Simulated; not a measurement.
# AlBClH₃N₂: single points with varied inputs, part 2 of 2

Gaussian basis; the settings change from run to run.

**9. PBE0-DH/STO-3G**

This run has unrestricted orbitals, atoms shaken by 0.08 Å.

in.yaml reads:

```yaml
crystal:
  periodic: [false, false, false]
  atoms:
    - {symbol: N, position_ang: [-0.517350, 2.036222, 0.380534]}
    - {symbol: Al, position_ang: [0.181100, 0.278916, 0.437035]}
    - {symbol: N, position_ang: [0.043065, -1.044970, -0.740514]}
    - {symbol: B, position_ang: [0.614284, -1.718418, 0.239685]}
    - {symbol: Cl, position_ang: [1.415122, -3.308700, 0.307692]}
    - {symbol: H, position_ang: [-1.155666, 2.420643, -0.132013]}
    - {symbol: H, position_ang: [-0.187519, 2.610717, 1.338567]}
    - {symbol: H, position_ang: [-0.599629, -1.493169, -1.678354]}
basis:
  gaussian: {orbitals: STO-3G}
magnetization: {spin_polarized: true, initial_magnetization: 0}
hamiltonian: {xc: {name: PBE0-DH}}
output: {forces: true}
```

The run is started by

```bash
> dft run in.yaml --threads 2 --pin off --events-out ev --progress --plain --max-ram 4352MiB
```

Log:

```text
Functional definition: PBE0-DH
  name "PBE0-DH"
  cite "Brémond & Adamo, J. Chem. Phys. 135, 024106 (2011) doi:10.1063/1.3604569"
  cite "Perdew, Burke & Ernzerhof, Phys. Rev. Lett. 77, 3865 (1996) doi:10.1103/PhysRevLett.77.3865"
  parameter a = 1/2
  parameter c = 1/8
  exchange = (1 - a)*pbe_x + a*exact_x
  correlation = (1 - c)*pbe_c + c*(mp2_os + mp2_ss)
435 factors; integrals over basis functions are off by at most 9.1e-5 eV
mean field evaluation 1: about -22543.4363 eV, gradient 2.2e1 eV
mean field evaluation 2: about -22543.4457 eV, gradient 2.2e1 eV
mean field evaluation 4: about -22546.7873 eV, gradient 2.3e0 eV
mean field evaluation 8: about -22546.8271 eV, gradient 3.2e-2 eV
mean field evaluation 16: about -22546.8271 eV, gradient 1.7e-6 eV
mean field -22546.82714217 eV, -828.5806146863 hartree, gradient 1.7e-6 eV, S^2 0.000000; 2 other end points of the search recorded, 0 dependent functions left out
13 core orbitals not correlated: weight in the atoms' cores, before any rotation towards them, 0.999 or more for the frozen orbitals, at most 0.000 for the correlated occupied ones
reference -22546.82715467 eV, -828.5806151459 hartree; 13, 13 occupied and 10, 10 virtual orbitals, 435 factors
second order -7.44101111 eV of doubles, -0.00000000 eV of singles
the calculation of the forces begins
Total energy: -22547.75728106 eV, -828.6147966602 hartree
Atom 0 at    -0.517350     2.036222     0.380534 Å, force    10.597267    -6.102630     9.947956 eV/Å
Atom 1 at     0.181100     0.278916     0.437035 Å, force    -0.718751     0.968204     0.128114 eV/Å
Atom 2 at     0.043065    -1.044970    -0.740514 Å, force    -6.362607    -0.176747    -7.308660 eV/Å
Atom 3 at     0.614284    -1.718418     0.239685 Å, force     2.279602     1.515788     3.061215 eV/Å
Atom 4 at     1.415122    -3.308700     0.307692 Å, force    -0.239913    -0.300522     0.313227 eV/Å
Atom 5 at    -1.155666     2.420643    -0.132013 Å, force    -6.760205     4.243176    -5.058694 eV/Å
Atom 6 at    -0.187519     2.610717     1.338567 Å, force    -2.071415    -1.882570    -4.506573 eV/Å
Atom 7 at    -0.599629    -1.493169    -1.678354 Å, force     3.276022     1.735302     3.423415 eV/Å
Dipole moment:    -0.405603     0.818857     0.092320 e Å
```

It took 2.8 s on 2 threads of Arm Neoverse V2, shared host.

Largest force 15.764 eV/Å, dipole 4.41 D, ⟨S²⟩ 0.000.

**10. wB97X-V/aug-cc-pVDZ**

Set apart from the defaults: atoms shaken by 0.08 Å, relativity set to none.

in.yaml reads:

```yaml
crystal:
  periodic: [false, false, false]
  atoms:
    - {symbol: N, position_ang: [-0.360479, 2.033279, 0.450349]}
    - {symbol: Al, position_ang: [0.172170, 0.372158, 0.450807]}
    - {symbol: N, position_ang: [-0.008825, -1.095472, -0.826317]}
    - {symbol: B, position_ang: [0.700764, -1.646665, 0.235970]}
    - {symbol: Cl, position_ang: [1.417528, -3.079730, 0.352239]}
    - {symbol: H, position_ang: [-1.104401, 2.390791, -0.186411]}
    - {symbol: H, position_ang: [-0.360880, 2.436522, 1.257241]}
    - {symbol: H, position_ang: [-0.329405, -1.611924, -1.683644]}
basis:
  gaussian: {orbitals: aug-cc-pVDZ}
hamiltonian: {xc: {name: wB97X-V}, pseudopotentials: {relativity: none}}
```

Launched as before.

Log:

```text
Functional definition: wB97X-V
  name "wB97X-V"
  cite "Mardirossian & Head-Gordon, Phys. Chem. Chem. Phys. 16, 9904 (2014) doi:10.1039/C3CP54374A"
  cite "Becke, J. Chem. Phys. 107, 8554 (1997) doi:10.1063/1.475007"
  cite "Vydrov & Van Voorhis, J. Chem. Phys. 133, 244103 (2010) doi:10.1063/1.3521275"
  parameter omega = 0.3/bohr
  parameter cx = 0.167
  parameter cx1 = 0.603
  parameter cx2 = 1.194
  parameter css0 = 0.556
  parameter css1 = -0.257
  parameter cos0 = 1.219
  parameter cos1 = -1.850
  parameter b = 6.0
  parameter c = 0.01
  exchange = spin_sum(e_x_unif_sr(omega)*poly(b97_u_x, 1 - cx, cx1, cx2)) + cx*exact_x_sr(omega) + exact_x_lr(omega)
  correlation = spin_sum(e_c_pw_same_spin*poly(b97_u_same, css0, css1))
      + integral(e_c_pw_opposite_spin*poly(b97_u_opposite, cos0, cos1)) + vv10(b, c)
1509 factors; their error is unknown
586 factors; integrals over basis functions are off by at most 1.3e-5 eV
mean field evaluation 1: about -22810.1091 eV, gradient 7.7e1 eV
mean field evaluation 2: about -22807.2772 eV, gradient 8.3e1 eV
mean field evaluation 4: about -22822.5187 eV, gradient 4.3e0 eV
mean field evaluation 8: about -22822.5657 eV, gradient 1.0e-1 eV
mean field evaluation 16: about -22822.6309 eV, gradient 9.4e-5 eV
mean field -22822.63086088 eV, -838.7162144026 hartree, gradient 2.4e-5 eV, S^2 0.000000; 0 other end points of the search recorded, 0 dependent functions left out
reference -22822.63085752 eV, -838.7162142789 hartree; 26, 26 occupied and 124, 124 virtual orbitals, 1509 factors
Total energy: -22822.63085752 eV, -838.7162142789 hartree
```

Run time: 11 s. Hardware: 2 threads of Arm Neoverse V2, shared host.

**11. The runs in one table**

```
              level  charge  multiplicity  geometry  functions  energy (eV)   time
wB97M-V/def2-mTZVPP       1             2    scaled        131   -22861.501   53 s
    B97/aug-cc-pVDZ       0             1   relaxed        150   -22824.062  6.5 s
   wB97/aug-cc-pVDZ       0             1    scaled        150   -22864.750   29 s
     RPA/def2-TZVPP       1             2   relaxed        219   -22796.624   24 s
       wB97/cc-pVTZ       0             1   relaxed        200   -22874.501    8 s
   revPBE/def2-SVPD       0             1    shaken        135   -22810.843  2.2 s
       wB97X/6-31G*       0             3   relaxed         89   -22821.010   13 s
     PBE0-DH/STO-3G       0             1    shaken         36   -22547.757  2.8 s
wB97X-V/aug-cc-pVDZ       0             1    shaken        150   -22822.631   11 s
```

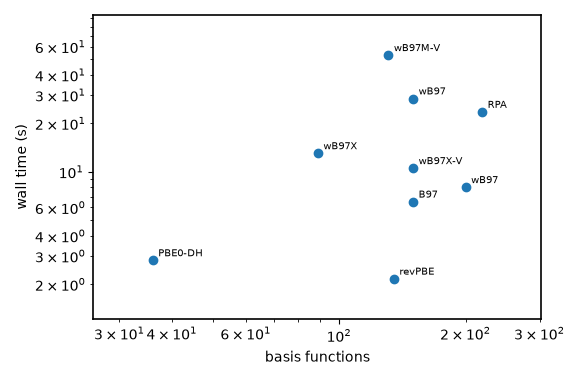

Wall time against the number of basis functions (shared host).

**12. Results**

The summary covers parts 1 to 2.

| quantity | value |
| --- | --- |
| runs | 9 |
| quickest | revPBE/def2-SVPD, 2.2 s |
| slowest | wB97M-V/def2-mTZVPP, 53 s |
| spread of total energies, same state and geometry | 50.4 eV |

In words: Run time spans a factor of 25, from revPBE/def2-SVPD to wB97M-V/def2-mTZVPP. The jobs differ in tasks and options as well as level. The totals spread over 50 eV; they can't be compared across methods or bases. Some of these runs are scalar-relativistic and others not, which shifts the totals of all-electron atoms past neon by eV; core potentials, where a basis has them, take the core out of the total altogether. At the PBE0-D4/def2-TZVP geometry and in the same state, runs without warnings or point charges leave forces up to 0.45 eV/Å (wB97/cc-pVTZ), against 18.2 eV/Å where the atoms were moved.
